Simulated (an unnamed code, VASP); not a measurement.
# Cross-check of SnS2 (Berndtite-2T) between VASP and the unnamed code, part 2 of 2

One calculation is typed for both programs; each brings its own data sets and cutoff. How far apart do they land?

VASP 6.6.1 and the unnamed code.

So far: The starting structure; VASP: band structure, HSE06; the unnamed code: band structure, HSE06.

The database entry behind the starting cell differs from later determinations by our own check (c about 0.5 % short), so it need not match the best structure at ambient conditions.

### Step 4. Side by side

Known differences besides the PAW data sets themselves: exact exchange at q = 0 is treated differently, which shows on coarse meshes; VASP keeps PBE cores, the unnamed code makes them for the functional; the cutoff is 420 eV in the unnamed code and 400 eV in VASP; VASP takes a coarser grid for exact exchange (PRECFOCK = Fast). Total energies have different zeros and are not compared.

Compared:

```
                     quantity  unnamed  VASP  difference
gap over the path points (eV)   2.322  2.327      -0.005
```

Forces (eV/Å; atoms numbered as in POSCAR):

```
atom       unnamed x, y, z          VASP x, y, z
 Sn1   0.000, 0.000, 0.000   0.000, 0.000, 0.000
  S2  0.000, 0.000, -0.282  0.000, 0.000, -0.293
  S3   0.000, 0.000, 0.282   0.000, 0.000, 0.293
```

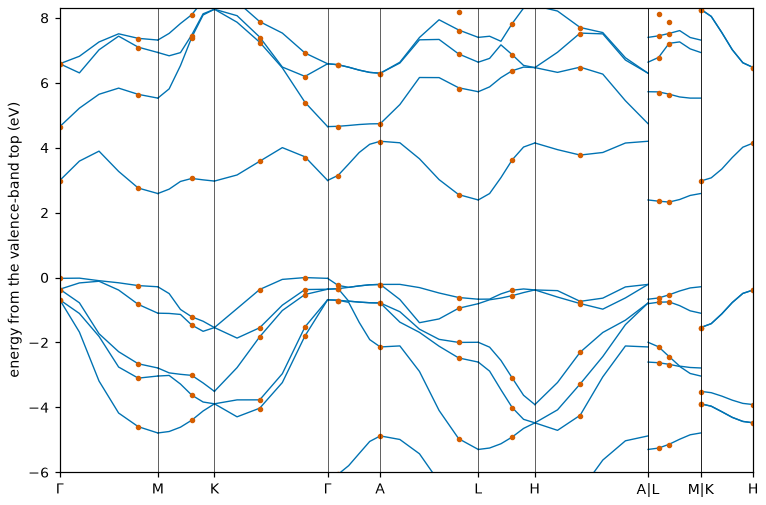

Bands from VASP (lines) and levels from the unnamed code (dots). Dots without a line are higher empty bands that the VASP plot leaves out.

Levels at points of the path, from each program's valence-band top (eV; 4 filled, then empty):

```
k (reciprocal lattice)                                 unnamed                                    VASP
     0.000 0.000 0.000  -0.70 -0.37 -0.37 -0.02 2.96 4.63 6.57  -0.69 -0.36 -0.36 -0.02 2.99 4.65 6.59
     0.400 0.000 0.000  -3.10 -2.67 -0.82 -0.26 2.75 5.62 7.09  -3.10 -2.66 -0.82 -0.25 2.76 5.65 7.10
     0.400 0.200 0.000  -3.63 -3.02 -1.47 -1.21 3.05 7.38 7.46  -3.62 -3.01 -1.46 -1.21 3.06 7.41 7.48
     0.200 0.200 0.000  -3.77 -1.83 -1.56 -0.37 3.58 7.23 7.38  -3.77 -1.82 -1.55 -0.37 3.58 7.25 7.41
     0.067 0.067 0.000   -1.53 -0.53 -0.38 0.00 3.70 5.38 6.18   -1.52 -0.52 -0.37 0.00 3.72 5.40 6.20
     0.000 0.000 0.100  -0.71 -0.35 -0.35 -0.24 3.12 4.64 6.54  -0.70 -0.34 -0.34 -0.24 3.15 4.66 6.56
     0.000 0.000 0.500  -0.79 -0.79 -0.22 -0.22 4.17 4.72 6.28  -0.78 -0.78 -0.21 -0.21 4.20 4.74 6.30
     0.400 0.000 0.500  -2.49 -1.99 -0.95 -0.62 2.55 5.82 6.88  -2.48 -2.00 -0.94 -0.61 2.56 5.85 6.89
     0.400 0.200 0.500  -4.02 -3.10 -0.56 -0.39 3.62 6.36 6.85  -4.01 -3.09 -0.56 -0.39 3.63 6.37 6.87
     0.200 0.200 0.500  -3.28 -2.31 -0.81 -0.74 3.77 6.47 7.51  -3.28 -2.30 -0.80 -0.73 3.78 6.48 7.53
```

The forces differ by 5.3 meV/Å r.m.s., which is 3.8 % of the r.m.s. force of 0.14 eV/Å (both taken over all components). Among the levels compared (up to four filled and three empty ones at each point), filled levels agree within 14 meV and empty ones within 31 meV.

### Step 5. The unnamed code: band structure, HSEsol

Levels along a path test the potential and the projectors away from the mesh points.

Input file input.yaml:

```yaml
crystal:
  lattice:
    - [3.639, 0.0, 0.0]
    - [-1.8195, 3.1514664444, 0.0]
    - [0.0, 0.0, 5.868]
  atoms:
    - { symbol: Sn, position: [0.0, 0.0, 0.0] }
    - { symbol: S, position: [0.3333333333, 0.6666666667, 0.25] }
    - { symbol: S, position: [0.6666666667, 0.3333333333, 0.75] }
hamiltonian:
  xc:
    exchange: hjs_pbesol
    correlation: pbesol
    exx: { coeff: 0.25, omega: 0.2 }
  pseudopotentials: { kind: paw }
kpoints:
  mp_grid: { grid: [4, 4, 3] }
  band_path:
    path:
      - [0.0, 0.0, 0.0]
      - [0.4, 0.0, 0.0]
      - [0.4, 0.2, 0.0]
      - [0.2, 0.2, 0.0]
      - [0.06667, 0.06667, 0.0]
      - [0.0, 0.0, 0.1]
      - [0.0, 0.0, 0.5]
      - [0.4, 0.0, 0.5]
      - [0.4, 0.2, 0.5]
      - [0.2, 0.2, 0.5]
      - [0.5, 0.0, 0.4]
      - [0.5, 0.0, 0.3]
      - [0.33333, 0.33333, 0.0]
      - [0.33333, 0.33333, 0.5]
    npoints: 1
scf:
  occupations: { method: gaussian, width: 0.02 }
  n_extra_bands: 7
output:
  forces: true
  stress: true
  eigenvalues: true
```

Command:

```sh
> dft run input.yaml --threads 4 --pin off --max-ram 9216MiB --backend cpu --events-out ev --progress --plain --runs-dir out
```

Numbers of over 12 decimals in the logs are rounded to 6 here.

Log:

```text
[...]
Crystal: 3 atoms, lattice volume = 67.295 Å³
Basis set: ecut = 420 eV, 1315 PW (Γ), exchange–correlation on 50×50×80 points (8 copies of the dense FFT grid, shifted against one another)
Bands: 20, of which v1, the nominal top of the filled ones, is band 13 counted from 1 (12 counted from 0)
Symmetry: 12 space group operations
[...]
k-points: 9 of 48
[...]
--- Band table (eV; the first three rows and the last of 9) ---
  k-point 0: bands = [... 9 lower, 5.2727, 5.6125, 5.6125, 5.9605, 8.8238, 10.4925, 12.4670, 12.4670, ... 3 higher]
  k-point 1: bands = [... 9 lower, 5.1953, 5.1953, 5.7300, 5.7300, 9.8173, 10.5675, 12.2423, 12.2423, ... 3 higher]
  k-point 2: bands = [... 9 lower, 3.6028, 3.9224, 5.7568, 5.8534, 9.5057, 11.6457, 13.2829, 13.3545, ... 3 higher]
  k-point 8: bands = [... 9 lower, 2.1430, 3.0303, 4.7804, 5.6385, 9.6641, 12.2562, 13.3246, 14.1765, ... 3 higher]
[key lines of the parts left out:]
Free energy (F): -7756.278322 eV
Fermi energy:    7.082587 eV
P = ⅓ Tr σ = -0.7556 GPa (-7.556 kbar)
```

Run time: 28 s. Hardware: 4 threads of Arm Neoverse V1, shared host; peak memory 0.76 GiB; 1.7 min of CPU time.

### Step 6. VASP: band structure, HSEsol

The same cell, functional, mesh and smearing now go to VASP, with its own data sets and cutoff.

Input file INCAR:

```
SYSTEM = SnS2
PREC = Accurate
ENCUT = 400
EDIFF = 1E-06
NELM = 100
ISMEAR = 0
SIGMA = 0.02
LREAL = .FALSE.
ALGO = Normal
LHFCALC = .TRUE.
AEXX = 0.25
GGA = PS
HFSCREEN = 0.2
LASPH = .TRUE.
NBANDS = 19
PRECFOCK = Fast
LORBIT = 11
LWAVE = .FALSE.
LCHARG = .FALSE.
KPAR = 4
```

Input file POSCAR:

```
SnS2
1.0
    3.6390000000      0.0000000000      0.0000000000
   -1.8195000000      3.1514664444      0.0000000000
    0.0000000000      0.0000000000      5.8680000000
Sn S
1 2
Direct
    0.0000000000      0.0000000000      0.0000000000
    0.3333333333      0.6666666667      0.2500000000
    0.6666666667      0.3333333333      0.7500000000
```

Input file KPOINTS:

```
Automatic mesh
0
Gamma
4 4 3
0 0 0
```

Input file KPOINTS_OPT:

```
Line mode
6
Line-mode
Reciprocal
  0.00000000   0.00000000   0.00000000 GAMMA
  0.50000000   0.00000000   0.00000000 M

  0.50000000   0.00000000   0.00000000 M
  0.33333333   0.33333333   0.00000000 K

  0.33333333   0.33333333   0.00000000 K
  0.00000000   0.00000000   0.00000000 GAMMA

  0.00000000   0.00000000   0.00000000 GAMMA
  0.00000000   0.00000000   0.50000000 A

  0.00000000   0.00000000   0.50000000 A
  0.50000000   0.00000000   0.50000000 L

  0.50000000   0.00000000   0.50000000 L
  0.33333333   0.33333333   0.50000000 H

  0.33333333   0.33333333   0.50000000 H
  0.00000000   0.00000000   0.50000000 A

  0.50000000   0.00000000   0.50000000 L
  0.50000000   0.00000000   0.00000000 M

  0.33333333   0.33333333   0.00000000 K
  0.33333333   0.33333333   0.50000000 H
```

Potentials, in the order of the species: Sn_d and S (PBE family, release 64).

Command:

```sh
> mpirun -np 4 vasp_std
```

Log:

```text
[banner, memory and clock lines left out]
running    4 mpi-ranks, on    1 nodes
[...]
|                                                                             |
|               ----> ADVICE to this user running VASP <----                  |
|                                                                             |
|     You enforced a specific xc type in the INCAR file but a different       |
|     [... a line on the potential file left out ...]
|     I HOPE YOU KNOW WHAT YOU ARE DOING!                                     |
|                                                                             |

 LDA part: xc-table for (Slater+PW92), standard interpolation
 found WAVECAR, reading the header
 POSCAR, INCAR and KPOINTS ok, starting setup
[...]
reading WAVECAR
 the WAVECAR file was read successfully
 initial charge from wavefunction
 entering main loop
       N       E                     dE             d eps       ncg     rms          rms(c)
[...]
DAV:   8    -0.168913065676E+02    0.14129E-05   -0.13760E-06   272   0.923E-03    0.316E-02
DAV:   9    -0.168913062024E+02    0.36516E-06   -0.61028E-07   210   0.627E-03
   1 F= -.16891306E+02 E0= -.16891306E+02  d E =-.380348E-15
 Start KPOINTS_OPT (optional k-point list driver)
k-point batch [1-9\54]
       N       E                     dE             ncg
DAV:   1     0.363860178819E+03   -0.42208E+04      348
DAV:   2    -0.157917863945E+04   -0.19430E+04      372
DAV:   3    -0.183713034147E+04   -0.25795E+03      399
DAV:   4    -0.185542909679E+04   -0.18299E+02      408
DAV:   5    -0.185587878278E+04   -0.44969E+00      499
DAV:   6    -0.185588542617E+04   -0.66434E-02      468
DAV:   7    -0.185588551867E+04   -0.92501E-04      513
DAV:   8    -0.185588551950E+04   -0.82906E-06      374
[...]
k-point batch [46-54\54]
       N       E                     dE             ncg
DAV:   1     0.123370910440E+03   -0.72768E+04      356
DAV:   2    -0.170264881081E+04   -0.18260E+04      375
DAV:   3    -0.191137534301E+04   -0.20873E+03      399
DAV:   4    -0.192031756954E+04   -0.89422E+01      443
DAV:   5    -0.192055921505E+04   -0.24165E+00      505
DAV:   6    -0.192056369591E+04   -0.44809E-02      500
DAV:   7    -0.192056375371E+04   -0.57798E-04      529
DAV:   8    -0.192056375418E+04   -0.46982E-06      401
```

Hardware: 4 MPI ranks of AMD EPYC 7R43 (Zen 3), shared host.

From OUTCAR (step 6):

```text
 POSITION                                       TOTAL-FORCE (eV/Angst)
 -----------------------------------------------------------------------------------
      0.00000      0.00000      0.00000        -0.000000      0.000000      0.000000
     -0.00000      2.10098      1.46700         0.000000     -0.000000     -0.377332
      1.81950      1.05049      4.40100        -0.000000      0.000000      0.377332
 -----------------------------------------------------------------------------------
    total drift:                                0.000000      0.000002      0.000001

  FREE ENERGIE OF THE ION-ELECTRON SYSTEM (eV)
  ---------------------------------------------------
  free  energy   TOTEN  =       -16.8913062024 eV

  energy  without entropy=      -16.8913062024  energy(sigma->0) =      -16.89130620

[... 2 parts as in an earlier step ...]

[... 1 further part left out ...]
[key lines of the parts left out:]
E-fermi :   4.2090
```

### Step 7. Differences

Compared:

```
                     quantity  unnamed  VASP  difference
gap over the path points (eV)   2.225  2.232      -0.007
```

Forces (eV/Å; atoms numbered as in POSCAR):

```
atom       unnamed x, y, z          VASP x, y, z
 Sn1   0.000, 0.000, 0.000   0.000, 0.000, 0.000
  S2  0.000, 0.000, -0.371  0.000, 0.000, -0.377
  S3   0.000, 0.000, 0.371   0.000, 0.000, 0.377
```

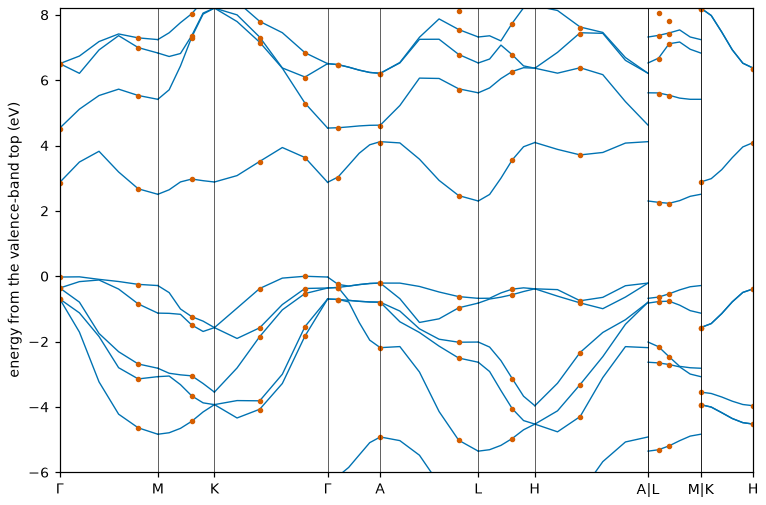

Bands from VASP (lines) and levels from the unnamed code (dots). Dots without a line are higher empty bands that the VASP plot leaves out.

Levels at points of the path, from each program's valence-band top (eV; 4 filled, then empty):

```
k (reciprocal lattice)                                 unnamed                                    VASP
     0.000 0.000 0.000  -0.71 -0.37 -0.37 -0.02 2.84 4.51 6.49  -0.70 -0.36 -0.36 -0.02 2.88 4.54 6.51
     0.400 0.000 0.000  -3.14 -2.70 -0.84 -0.26 2.67 5.51 6.98  -3.14 -2.68 -0.85 -0.25 2.68 5.53 7.00
     0.400 0.200 0.000  -3.67 -3.05 -1.50 -1.24 2.97 7.29 7.34  -3.66 -3.05 -1.49 -1.24 2.98 7.32 7.37
     0.200 0.200 0.000  -3.81 -1.85 -1.59 -0.38 3.51 7.14 7.29  -3.81 -1.85 -1.58 -0.38 3.52 7.16 7.32
     0.067 0.067 0.000   -1.55 -0.54 -0.38 0.00 3.61 5.28 6.08   -1.54 -0.53 -0.37 0.00 3.63 5.30 6.10
     0.000 0.000 0.100  -0.72 -0.35 -0.35 -0.25 3.01 4.52 6.46  -0.71 -0.34 -0.34 -0.25 3.04 4.55 6.48
     0.000 0.000 0.500  -0.80 -0.80 -0.22 -0.22 4.09 4.60 6.19  -0.79 -0.79 -0.21 -0.21 4.12 4.62 6.21
     0.400 0.000 0.500  -2.51 -2.02 -0.97 -0.63 2.46 5.71 6.77  -2.50 -2.02 -0.97 -0.62 2.47 5.74 6.79
     0.400 0.200 0.500  -4.06 -3.13 -0.57 -0.40 3.55 6.25 6.76  -4.05 -3.13 -0.56 -0.39 3.56 6.27 6.78
     0.200 0.200 0.500  -3.31 -2.33 -0.82 -0.76 3.71 6.37 7.42  -3.31 -2.33 -0.81 -0.75 3.71 6.38 7.45
```

The forces differ by 2.9 meV/Å r.m.s., which is 1.6 % of the r.m.s. force of 0.18 eV/Å (both taken over all components). Among the levels compared (up to four filled and three empty ones at each point), filled levels agree within 12 meV and empty ones within 32 meV.

### Step 8. What came out

```json
{
 "difference in gap over the path points (band structure, HSE06)": "-0.0054 eV",
 "difference in gap over the path points (band structure, HSEsol)": "-0.0074 eV"
}
```

The difference in gap over the path points is -0.0074 eV (band structure, HSEsol), within the 0.08 eV picked in this series as the mark of a large difference. Differences of this kind measure data sets and numerical settings, not the functional's error against experiment.

[Lines on the potential files, build, host, timing and source positions are cut from VASP's logs without a mark.]

[Logs are printed without paths, hosts, clocks, repeated set-up lines and the standing remarks that a program may print on its own settings, such as how far it seeks lower states.]

[Hosts, paths, dates, database ids (printed as entryN), source tags and the programs' standing remarks are cut or masked in the printed files.]
